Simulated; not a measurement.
# The substitutional impurity Mo_B in BP (F-43m) at charge +2

Wanted: the geometry of Mo_B at charge +2 in BP (F-43m), and the states that it brings. We take a cell of 54 host atoms with 1 B taken out and 1 Mo put in.

Calculated with an electronic-structure code; plane-wave PAW DFT, r2SCAN; relaxation and single points of a defect supercell at fixed charge in a uniform background.

**1. The structure**

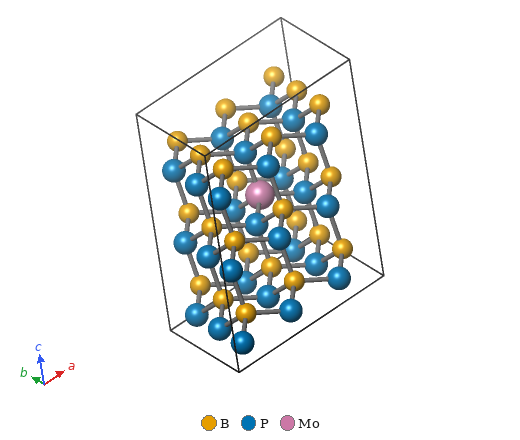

The starting structure, seen slightly off an axis (boron orange, phosphorus blue, molybdenum pink).

The cell holds 54 atoms: 26 B, 27 P and 1 Mo. Cell: a = 9.623 Å, b = 9.623 Å, c = 9.623 Å, α = 60.0°, β = 60.0°, γ = 60.0°. It derives from BP (space group F-43m). Nearest the centre at fractional (0.667, 0.333, 0.667): Mo47 at 0.00 Å, P22 at 1.96 Å, P40 at 1.96 Å, P24 at 1.96 Å, P28 at 1.96 Å, B41 at 3.21 Å, B35 at 3.21 Å, B29 at 3.21 Å. The cell carries charge +2.

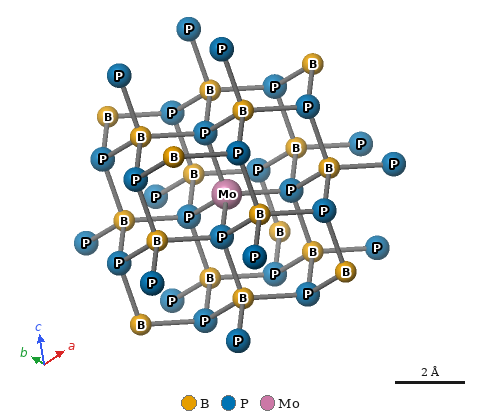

The atoms within 5 Å of the centre.

Screening for the image-charge correction: ε∞ = 9.31, ε0 = 9.42, computed on the host (DFPT, PBEsol, on the r2SCAN cell), and a cell off the functional's own equilibrium shifts the ionic part.

The cell's shortest repeat is 9.6 Å.

The run is spin-polarised, with the moment locked to 1 μB.

**2. Relaxing the atoms, r2SCAN**

Each atom starts 0.05 Å or so off its site in a random direction: a symmetric start keeps its symmetry, and would miss off-centre moves and Jahn–Teller distortions. Forces are taken on a 2×2×2 shifted mesh. The cell holds 2 electrons fewer than the neutral one, with a uniform background that keeps it neutral on the whole. The electron count is odd, so at least one spin is unpaired; this run locks the moment at 1 μB.

File qp2_M1.relax/input.yaml:

```yaml
crystal:
  lattice:
    - [0.0, 6.80455623, 6.80455623]
    - [6.80455623, 0.0, 6.80455623]
    - [6.80455623, 6.80455623, 0.0]
  atoms:
    - { symbol: B, position: [0.0, 0.0, 0.0] }
    - { symbol: P, position: [0.25, 0.25, 0.25] }
    - { symbol: B, position: [0.0, 0.0, 0.33333333] }
    - { symbol: P, position: [0.25, 0.25, 0.58333333] }
    - { symbol: B, position: [0.0, 0.0, 0.66666667] }
    - { symbol: P, position: [0.25, 0.25, 0.91666667] }
    - { symbol: B, position: [0.0, 0.33333333, 0.0] }
    - { symbol: P, position: [0.25, 0.58333333, 0.25] }
    - { symbol: B, position: [0.0, 0.33333333, 0.33333333] }
    - { symbol: P, position: [0.25, 0.58333333, 0.58333333] }
    - { symbol: B, position: [0.0, 0.33333333, 0.66666667] }
    - { symbol: P, position: [0.25, 0.58333333, 0.91666667] }
    - { symbol: B, position: [0.0, 0.66666667, 0.0] }
    - { symbol: P, position: [0.25, 0.91666667, 0.25] }
    - { symbol: B, position: [0.0, 0.66666667, 0.33333333] }
    - { symbol: P, position: [0.25, 0.91666667, 0.58333333] }
    - { symbol: B, position: [0.0, 0.66666667, 0.66666667] }
    - { symbol: P, position: [0.25, 0.91666667, 0.91666667] }
    - { symbol: B, position: [0.33333333, 0.0, 0.0] }
    - { symbol: P, position: [0.58333333, 0.25, 0.25] }
    - { symbol: B, position: [0.33333333, 0.0, 0.33333333] }
    - { symbol: P, position: [0.58333333, 0.25, 0.58333333] }
    - { symbol: B, position: [0.33333333, 0.0, 0.66666667] }
    - { symbol: P, position: [0.58333333, 0.25, 0.91666667] }
    - { symbol: B, position: [0.33333333, 0.33333333, 0.0] }
    - { symbol: P, position: [0.58333333, 0.58333333, 0.25] }
    - { symbol: B, position: [0.33333333, 0.33333333, 0.33333333] }
    - { symbol: P, position: [0.58333333, 0.58333333, 0.58333333] }
    - { symbol: B, position: [0.33333333, 0.33333333, 0.66666667] }
    - { symbol: P, position: [0.58333333, 0.58333333, 0.91666667] }
    - { symbol: B, position: [0.33333333, 0.66666667, 0.0] }
    - { symbol: P, position: [0.58333333, 0.91666667, 0.25] }
    - { symbol: B, position: [0.33333333, 0.66666667, 0.33333333] }
    - { symbol: P, position: [0.58333333, 0.91666667, 0.58333333] }
    - { symbol: B, position: [0.33333333, 0.66666667, 0.66666667] }
    - { symbol: P, position: [0.58333333, 0.91666667, 0.91666667] }
    - { symbol: B, position: [0.66666667, 0.0, 0.0] }
    - { symbol: P, position: [0.91666667, 0.25, 0.25] }
    - { symbol: B, position: [0.66666667, 0.0, 0.33333333] }
    - { symbol: P, position: [0.91666667, 0.25, 0.58333333] }
    - { symbol: B, position: [0.66666667, 0.0, 0.66666667] }
    - { symbol: P, position: [0.91666667, 0.25, 0.91666667] }
    - { symbol: B, position: [0.66666667, 0.33333333, 0.0] }
    - { symbol: P, position: [0.91666667, 0.58333333, 0.25] }
    - { symbol: B, position: [0.66666667, 0.33333333, 0.33333333] }
    - { symbol: P, position: [0.91666667, 0.58333333, 0.58333333] }
    - { symbol: Mo, position: [0.66666667, 0.33333333, 0.66666667], spin: 1.0 }
    - { symbol: P, position: [0.91666667, 0.58333333, 0.91666667] }
    - { symbol: B, position: [0.66666667, 0.66666667, 0.0] }
    - { symbol: P, position: [0.91666667, 0.91666667, 0.25] }
    - { symbol: B, position: [0.66666667, 0.66666667, 0.33333333] }
    - { symbol: P, position: [0.91666667, 0.91666667, 0.58333333] }
    - { symbol: B, position: [0.66666667, 0.66666667, 0.66666667] }
    - { symbol: P, position: [0.91666667, 0.91666667, 0.91666667] }
  host:
    repeats: [3, 3, 3]
    atoms:
      - { symbol: B, position: [0.0, 0.0, 0.0] }
      - { symbol: P, position: [0.75, 0.75, 0.75] }
total_charge: 2
basis:
  ecutwfc: 500
  xc_grid: 2
hamiltonian:
  xc: r2scan
  pseudopotentials: { kind: paw, paw: { folder: soft_1 } }
kpoints:
  mp_grid: { grid: [2, 2, 2], shift: [0.5, 0.5, 0.5] }
magnetization:
  spin_polarized: true
  initial_magnetization: 1
  spin_locking: { lock_magnetization: hard }
scf:
  occupations: { method: fixed }
  max_iter: 100
output:
  forces: true
  charged_corrections:
    epsilon: 9.31
    static_epsilon: 9.42
    defect_position: [0.666667, 0.333333, 0.666667]
relax:
  f_tol: 0.02
  max_steps: 80
  random_displacement: { amplitude: 0.05, seed: 271 }
checkpoint:
  write: "../qp2_M1.relax.run"
  compress: false
  write_wavefunctions: true
  write_every: 100000
```

On the command line:

```sh
dft run input.yaml --threads 4 --pin off --max-ram 7536MiB --backend cpu --events-out ev --progress --plain --runs-dir out
```

Numbers of over 12 decimals in the logs are rounded to 6 here.

The log of the run:

```text
[... repeated set-up lines and file paths are left out, and long positions are rounded to six places ...]
Warning: This run holds its total moment fixed (magnetization.spin_locking.lock_magnetization: hard) and mixes its density by anderson or broyden (scf.mixing.algorithm, typed or taken by auto). [...]
Engine: dft, aarch64-unknown-linux-gnu
Pseudopotentials: kind: paw
Pseudopotential: B, paw, valence charge 3, recommended cutoff 500 eV (meta_gga), soft_1/B.paw
Pseudopotential: P, paw, valence charge 5, recommended cutoff 500 eV (meta_gga), soft_1/P.paw
Pseudopotential: Mo, paw, valence charge 14, recommended cutoff 500 eV (meta_gga), soft_1/Mo.paw
Functional definition: r2SCAN
  parameter k0 = 0.174
  parameter k1 = 0.065
  parameter a1 = 4.9479
  exchange = r2scan_x(k0 = k0, k1 = k1, a1 = a1)
  correlation = r2scan_c
Crystal: 54 atoms, lattice volume = 630.129 Å³
Basis set: ecut = 500 eV, 16049 PW (Γ), exchange–correlation on 144×144×144 points (8 copies of the dense FFT grid, shifted against one another)
Bands: 167, of which v1, the nominal top of the filled ones, is band 113 counted from 1 (112 counted from 0)
Symmetry: 1 space group operations
k-points: 4 of 8 (time reversal used)
Non-local potential: B, projectors of the file, l = 0: 2, l = 1: 2, l = 2: 1
Non-local potential: P, projectors of the file, l = 0: 2, l = 1: 2, l = 2: 1
Non-local potential: Mo, projectors of the file, l = 0: 3, l = 1: 2, l = 2: 2, l = 3: 1
PAW form: soft (Blöchl's): semilocal exchange-correlation on the pseudo side does not see the compensation charge
PAW frozen core: B, regenerated for the run's functional (the file was generated under x = pbe(κ = 0.804, μ = 0.219515), c = pbe(β = 0.066725))
PAW frozen core: P, regenerated for the run's functional (the file was generated under x = pbe(κ = 0.804, μ = 0.219515), c = pbe(β = 0.066725))
PAW frozen core: Mo, regenerated for the run's functional (the file was generated under x = pbe(κ = 0.804, μ = 0.219515), c = pbe(β = 0.066725))
PAW one-centre angular grid: B, 302 points (default); XC on 223 of its mesh's 2233 points in the sphere
PAW one-centre angular grid: P, 302 points (default); XC on 160 Gauss nodes
PAW one-centre angular grid: Mo, 590 points (default); XC on 160 Gauss nodes
Initial density: superposition of atomic densities (chi_scale 0.1, normalization cell)
Starting moments: Σ|m| = 1 μB on 1 of 54 sites
Initial wavefunctions: pseudopotential atomic-orbital guess
Functional: x = r2scan, c = r2scan; τ floored in thin density (d = 2e-4 eV/Å³)
SCF iter   1: F=—  HF=-29578.288246 eV  |F-HF|=—  |Δ(HF+E_count)|=         —  Δρ=4.30e-2 (↑4.19e-2 ↓4.30e-2)  dr2=5.18e1  dr2_τ=1.42e0  dr2_m=2.19e-1  M=1.000 μB ∫|m|=1.066 μB  β_m=1.20  ethr=3.10e-3  ⟨swp⟩=6.8  Hψ=5372  notcnv=0  defer=415
preconditioner: auto → Resta (q_TF=auto, 2.298 Å⁻¹)  ε∞=4.6  [insulator: Δε(μ)=0.109 eV  Ē_g=11.434 eV  n_scr=136 (ndim 8)  ℏωp=21.8 eV  f_vac=0.000  ε∞_Penn≈4.6]
spin=Collinear: Resta preconditioning applied to the charge; magnetization (m = ρ↑ − ρ↓) channel mixes plain (no charge-response kernel on spin).
SCF iter   2: F=—  HF=-29571.747864 eV  |F-HF|=—  |Δ(HF+E_count)|=    6.54e0  Δρ=2.99e-2 (↑2.95e-2 ↓2.99e-2)  dr2=2.19e1  dr2_τ=9.59e-2  dr2_m=1.46e-2  M=1.000 μB ∫|m|=1.112 μB  β_m=1.20  ethr=3.10e-3  ⟨swp⟩=2.9  Hψ=2074  notcnv=0  defer=415  κ⁻¹=1.0e0(r=1)
SCF iter   3: F=—  HF=-29569.420499 eV  |F-HF|=—  |Δ(HF+E_count)|=    2.33e0  Δρ=1.71e-2 (↑1.70e-2 ↓1.71e-2)  dr2=7.09e0  dr2_τ=4.84e-2  dr2_m=2.18e-3  M=1.000 μB ∫|m|=1.299 μB  β_m=1.20  ethr=3.10e-3  ⟨swp⟩=2.4  Hψ=1680  notcnv=0  defer=420  κ⁻¹=3.0e-1(r=2)
SCF iter   4: F=—  HF=-29568.679523 eV  |F-HF|=—  |Δ(HF+E_count)|=   7.41e-1  Δρ=5.51e-3 (↑5.51e-3 ↓5.45e-3)  dr2=7.98e-1  dr2_τ=2.60e-3  dr2_m=1.66e-3  M=1.000 μB ∫|m|=1.405 μB  β_m=1.20  ethr=3.10e-3  ⟨swp⟩=2.8  Hψ=1943  notcnv=0  defer=420  κ⁻¹=1.1e-2(r=3)
SCF iter   5: F=—  HF=-29568.665950 eV  |F-HF|=—  |Δ(HF+E_count)|=   1.36e-2  Δρ=2.53e-3 (↑2.53e-3 ↓2.50e-3)  dr2=1.81e-1  dr2_τ=5.11e-4  dr2_m=1.01e-4  M=1.000 μB ∫|m|=1.248 μB  β_m=1.20  ethr=3.55e-4  ⟨swp⟩=2.8  Hψ=1466  notcnv=0  defer=420  κ⁻¹=4.3e-3(r=4)
SCF iter   6: F=—  HF=-29568.669448 eV  |F-HF|=—  |Δ(HF+E_count)|=   3.50e-3  Δρ=8.60e-4 (↑8.60e-4 ↓8.12e-4)  dr2=9.70e-3  dr2_τ=2.65e-4  dr2_m=2.47e-4  M=1.000 μB ∫|m|=1.189 μB  β_m=1.20  ethr=8.05e-5  ⟨swp⟩=2.9  Hψ=1874  notcnv=0  defer=420  κ⁻¹=3.8e-4(r=5)
SCF iter   7: F=—  HF=-29568.673299 eV  |F-HF|=—  |Δ(HF+E_count)|=   3.85e-3  Δρ=5.44e-4 (↑5.39e-4 ↓5.44e-4)  dr2=3.80e-3  dr2_τ=1.09e-4  dr2_m=1.08e-5  M=1.000 μB ∫|m|=1.215 μB  β_m=1.20  ethr=4.31e-6  ⟨swp⟩=2.6  Hψ=1984  notcnv=0  defer=420  κ⁻¹=5.4e-5(r=6)
SCF iter   8: F=—  HF=-29568.675369 eV  |F-HF|=—  |Δ(HF+E_count)|=   2.07e-3  Δρ=1.65e-4 (↑1.44e-4 ↓1.65e-4)  dr2=3.04e-4  dr2_τ=7.58e-6  dr2_m=1.92e-5  M=1.000 μB ∫|m|=1.239 μB  β_m=1.20  ethr=1.69e-6  ⟨swp⟩=2.0  Hψ=1866  notcnv=0  defer=420  κ⁻¹=8.7e-6(r=7)
SCF iter   9: F=—  HF=-29568.675636 eV  |F-HF|=—  |Δ(HF+E_count)|=   2.67e-4  Δρ=6.07e-5 (↑6.07e-5 ↓6.05e-5)  dr2=5.59e-5  dr2_τ=8.05e-7  dr2_m=4.46e-6  M=1.000 μB ∫|m|=1.230 μB  β_m=1.20  ethr=1.35e-7  ⟨swp⟩=2.6  Hψ=1854  notcnv=0  defer=420  κ⁻¹=2.1e-6(r=8)
SCF iter  10: F=—  HF=-29568.675670 eV  |F-HF|=—  |Δ(HF+E_count)|=   3.38e-5  Δρ=2.11e-5 (↑2.11e-5 ↓2.09e-5)  dr2=7.77e-6  dr2_τ=1.41e-7  dr2_m=3.33e-7  M=1.000 μB ∫|m|=1.222 μB  β_m=1.20  ethr=4.44e-9  ⟨swp⟩=3.1  Hψ=4501  notcnv=0  κ⁻¹=4.3e-7(r=8)
SCF iter  11: F=—  HF=-29568.675670 eV  |F-HF|=—  |Δ(HF+E_count)|=   2.69e-7  Δρ=9.52e-6 (↑7.85e-6 ↓9.52e-6)  dr2=1.14e-6  dr2_τ=5.44e-8  dr2_m=8.25e-8  M=1.000 μB ∫|m|=1.222 μB  β_m=1.20  ethr=3.45e-9  ⟨swp⟩=4.0  Hψ=3535  notcnv=0  κ⁻¹=2.5e-7(r=8)
SCF iter  12: F=-29568.675670 eV  HF=-29568.675670 eV  |F-HF|=1.47e-8  |Δ(HF+E_count)|=   7.37e-8  Δρ=3.67e-6 (↑3.67e-6 ↓3.28e-6)  dr2=1.74e-7  dr2_τ=1.15e-8  dr2_m=8.54e-9  M=1.000 μB ∫|m|=1.223 μB  ethr=5.06e-10  ⟨swp⟩=3.5  Hψ=3174  notcnv=0
SCF 1 converged in 12 iterations: F = -29568.675670 eV  dr2 = 1.74e-7
  greatest PAW one-centre occupation: 1.000 electrons in one spin orbital (limit 2), on the Mo atom at site 46 (counted from 0), in its partial waves of l = 1
relax step   1: F+E_penalty+E_count = -29568.67567009 eV  Δ(F+E_penalty+E_count) = +0.000e0 eV  max|allowed force component| = 8.393e0 eV/Å  Δτ_max = 0.0000 Å  (12 SCF iters, dr2 threshold 1.00e-5 eV, accepted)
[... the SCF cycles and remarks between the steps are left out from here to the last step ...]
[...]
SCF iter   3: F=—  HF=-29576.001904 eV  |F-HF|=—  |Δ(HF+E_count)|=   1.07e-5  Δρ=5.62e-5 (↑5.62e-5 ↓5.59e-5)  dr2=6.14e-5  dr2_τ=2.33e-7  dr2_m=2.83e-8  M=1.000 μB ∫|m|=2.087 μB  β_m=1.20  ethr=7.69e-8  ⟨swp⟩=2.5  Hψ=1841  notcnv=0  defer=420  κ⁻¹=1.4e-1(r=2)
SCF iter   4: F=—  HF=-29576.001667 eV  |F-HF|=—  |Δ(HF+E_count)|=   2.38e-4  Δρ=1.80e-5 (↑1.67e-5 ↓1.80e-5)  dr2=5.61e-6  dr2_τ=3.96e-8  dr2_m=1.15e-7  M=1.000 μB ∫|m|=2.086 μB  β_m=1.20  ethr=2.73e-8  ⟨swp⟩=2.0  Hψ=1514  notcnv=0  defer=420  κ⁻¹=8.7e-3(r=3)
SCF iter   5: F=—  HF=-29576.001668 eV  |F-HF|=—  |Δ(HF+E_count)|=   9.93e-7  Δρ=9.47e-6 (↑9.40e-6 ↓9.47e-6)  dr2=1.80e-6  dr2_τ=5.88e-9  dr2_m=4.92e-9  M=1.000 μB ∫|m|=2.086 μB  β_m=1.20  ethr=2.49e-9  ⟨swp⟩=2.0  Hψ=1837  notcnv=0  defer=420  κ⁻¹=3.1e-3(r=4)
SCF iter   6: F=—  HF=-29576.001668 eV  |F-HF|=—  |Δ(HF+E_count)|=   2.55e-7  Δρ=3.55e-6 (↑3.55e-6 ↓3.52e-6)  dr2=2.12e-7  dr2_τ=2.17e-9  dr2_m=1.11e-8  M=1.000 μB ∫|m|=2.086 μB  β_m=1.20  ethr=8.02e-10  ⟨swp⟩=2.0  Hψ=1846  notcnv=0  defer=420  κ⁻¹=5.3e-4(r=5)
SCF iter   7: F=—  HF=-29576.001668 eV  |F-HF|=—  |Δ(HF+E_count)|=   1.11e-7  Δρ=1.50e-6 (↑1.50e-6 ↓1.44e-6)  dr2=4.49e-8  dr2_τ=3.35e-10  dr2_m=1.56e-9  M=1.000 μB ∫|m|=2.086 μB  β_m=1.20  ethr=4.44e-11  ⟨swp⟩=4.4  Hψ=3563  notcnv=0  κ⁻¹=6.4e-5(r=6)
SCF iter   8: F=-29576.001668 eV  HF=-29576.001668 eV  |F-HF|=2.52e-9  |Δ(HF+E_count)|=   1.66e-8  Δρ=8.48e-7 (↑8.34e-7 ↓8.48e-7)  dr2=1.47e-8  dr2_τ=9.56e-11  dr2_m=1.01e-10  M=1.000 μB ∫|m|=2.086 μB  ethr=1.99e-11  ⟨swp⟩=4.0  Hψ=3237  notcnv=0
SCF 5 converged in 8 iterations: F = -29576.001668 eV  dr2 = 1.47e-8
relax step   5: F+E_penalty+E_count = -29576.00166791 eV  Δ(F+E_penalty+E_count) = -8.344e-4 eV  max|allowed force component| = 1.369e-2 eV/Å  Δτ_max = 0.0026 Å  (8 SCF iters, accepted)
NSCF: frozen V_eff on 4 k-points
the band table was solved once a step of the walk had ended and its energy, with any forces and stress, was formed, with the checks that follow a solve (8216 applications of the Hamiltonian). They found nothing against the state; [...]
iter 1 solved again at ethr=6.52e-12 eV; its pass at ethr=3.10e-3 eV (dr2=1.47e-8 eV) is discarded
SCF iter   1: F=—  HF=-29576.001668 eV  |F-HF|=—  |Δ(HF+E_count)|=         —  Δρ=8.47e-7 (↑8.33e-7 ↓8.47e-7)  dr2=1.47e-8  dr2_τ=9.55e-11  dr2_m=1.01e-10  M=1.000 μB ∫|m|=2.086 μB  β_m=1.20  ethr=6.52e-12  ⟨swp⟩=1.0  Hψ=3736  notcnv=0
SCF iter   2: F=-29576.001668 eV  HF=-29576.001668 eV  |F-HF|=2.51e-9  |Δ(HF+E_count)|=   2.12e-9  Δρ=6.20e-7 (↑6.07e-7 ↓6.20e-7)  dr2=7.66e-9  dr2_τ=3.96e-11  dr2_m=5.22e-12  M=1.000 μB ∫|m|=2.086 μB  ethr=6.51e-12  ⟨swp⟩=2.2  Hψ=2270  notcnv=0
SCF 6 converged in 2 iterations: F = -29576.001668 eV  dr2 = 7.66e-9
NSCF: frozen V_eff on 4 k-points
the band table was solved once a step of the walk had ended and its energy, with any forces and stress, was formed, with the checks that follow a solve (4999 applications of the Hamiltonian). They found nothing against the state; [...]
SCF converged after 2 iterations
Stability not checked: this state was not tested for a lower state beside it, because the mixer in use, unlike msr1, does not test its closes by its own steps (another_mixer; see scf.mixing.algorithm and scf.lower_state_search)
Magnetization: 1.0000 μB (113.0000 up, 112.0000 down)
Absolute magnetization: 2.0932 μB (∫|ρ↑−ρ↓|, with the PAW one-centre terms)
Spin contamination: 0.4933 ħ² per cell (⟨S²⟩ above its minimum at these occupations)
Per-site moments (μB) at R_I (Å): [(-0.00699354, 0.806257), (-0.0059017, 0.801650), (-0.00658814, 0.806468), [... 51 left out ...]
Free energy (F): -29576.001668 eV
Harris-Foulkes:  -29576.001668 eV  (|F-HF|=2.51e-9)
Internal energy: -29576.001668 eV  (E = F + TS)
E sigma→0 (E₀):  -29576.001668 eV
Fermi energy:    9.245178 (↑ 9.235255, ↓ 9.255100) eV
--- Per-component energies (eV) ---
  E_band       = 354.163484
  E_kinetic    = 3620.160960
  E_local      = -3200.149417  (includes V_loc(G=0)·N_el)
  E_nonlocal   = 1192.700328
  E_hartree    = 1079.009880
  E_xc         = -2864.880940
  E_vxc        = -3125.927483  (∫ρ·V_xc dr)
  E_paw        = -20582.179881  (= ΣΔE_a)
  E_vpaw       = -437.412434  (= ΣTr[D̂ρ^β])
  E_aug_tail   = 0.000030  (compensation charges beyond the density's cutoff)
  E_vtau       = 146.771959  (kinetic-family band-sum trace: ∫τ·v_τ [+ j·A + Jᵃ·Aᵃ] dr)
  E_ewald      = -8817.509189
  E_core_change = -3.153439  (= ΣΔE_core)
  E_smearing   = -0.000000  (= −TS)
  E_closure    = 0.000000  (closes the sum)
  E_deformation_potential = 33.489350  (in the stress; not in F)
  Σ components = -29576.001668   (vs F -29576.001668, Δ=0.00e0)
--- Forces (eV/Å), atoms counted from 1 ---
  atom   1  B     -0.00009999     0.00431094    -0.00026159
  atom   2  P      0.00393607     0.00998553    -0.00909652
  [... 19 atoms left out ...]
  atom  22  P     -0.00213561    -0.00048151    -0.00204456
  [... 1 atom left out ...]
  atom  24  P     -0.00616190     0.01202829    -0.00500911
  atom  25  B     -0.00647421    -0.01285363     0.00475325
  [... 2 atoms left out ...]
  atom  28  P      0.00347021    -0.00530886    -0.00791198
  atom  29  B     -0.00511784    -0.00013441    -0.00068267
  [... 5 atoms left out ...]
  atom  35  B      0.00077593    -0.00067292     0.00749773
  [... 4 atoms left out ...]
  atom  40  P      0.00488487     0.01212518    -0.00585916
  atom  41  B     -0.00306929     0.00103470     0.00214477
  [... 3 atoms left out ...]
  atom  45  B      0.00051452    -0.00493721    -0.00346363
  [... 1 atom left out ...]
  atom  47  Mo    -0.00220457    -0.00631300     0.01084977
  [... 7 atoms left out ...]
  max |Σ_I F_I| component: 2.34e-3 eV/Å
--- Charged-cell corrections in eV (Makov–Payne, q = +2.000 e, ε = 9.420) ---
  F (periodic)     = -29576.001668  (uncorrected; the corrections below are reported, never added to it)
  E_corr1          = +1.029977  (monopole, q²α_M/2εL)
  F Makov-Payne    = -29574.971691  (F + E_corr1; no measured alignment; for a localised charge, not one spread in a band: unchecked)
  no potential alignment in this run, which stands beside a crystal: run the host's input off dft write-host-input, and read the two finished runs by dft place-levels (neither reads a slab, a wire or a sheet, whose cell leaves a vacuum)
--- Band table (eV; the first three rows and the last of 8) ---
  k-point 0 ↑: bands = ["-53.3722", "-26.9971", "-26.9969", "-26.9643", [... 159 left out ...] "16.0069", "16.0077", "16.3509", "16.3546"]
  k-point 1 ↑: bands = ["-53.3722", "-26.9971", "-26.9969", "-26.9643", [... 159 left out ...] "15.9502", "16.0054", "16.0613", "16.1807"]
  [... further k-points left out ...]
--- Relaxed structure (5 steps of the walk, 5 accepted, 0 SCFs on fresh bases) ---
  F+E_penalty+E_count = -29576.00166791 eV   max|allowed force component| = 1.369e-2 eV/Å
  atoms:
    - { symbol: B, position: [0.000884, -0.000275, -0.000631] }
    - { symbol: P, position: [0.250862, 0.250396, 0.249070] }
    [... 19 atoms left out ...]
    - { symbol: P, position: [0.569982, 0.236430, 0.568324] }
    [... 1 atom left out ...]
    - { symbol: P, position: [0.573150, 0.239760, 0.950548] }
    - { symbol: B, position: [0.327642, 0.335262, 0.001804] }
    [... 2 atoms left out ...]
    - { symbol: P, position: [0.573432, 0.618424, 0.571594] }
    - { symbol: B, position: [0.326950, 0.335050, 0.667206] }
    [... 5 atoms left out ...]
    - { symbol: B, position: [0.327732, 0.669633, 0.667344] }
    [... 4 atoms left out ...]
    - { symbol: P, position: [0.952108, 0.239788, 0.571472] }
    - { symbol: B, position: [0.668796, -0.006837, 0.667244] }
    [... 3 atoms left out ...]
    - { symbol: B, position: [0.668762, 0.335005, 0.325452] }
    [... 1 atom left out ...]
    - { symbol: Mo, position: [0.665076, 0.331328, 0.663631] }
    [... 7 atoms left out ...]
```

The job ended after 6.5 min (4 threads of Arm Neoverse V1, shared host; peak memory 3.7 GiB).

[end of part 1 of 2]

[Logs are printed without paths, hosts, clocks, repeated set-up lines and the standing remarks that a program may print on its own settings, such as how far it seeks lower states.]

[Hosts, paths, dates, database ids (printed as entryN), source tags and the programs' standing remarks are cut or masked in the printed files.]

[A defect's name tells the site on which it was built; relaxed atoms can leave that site.]

[For some hosts the program warned that the k-mesh of the response run may be too coarse for force constants and the static dielectric constant; such warnings are not shown here.]
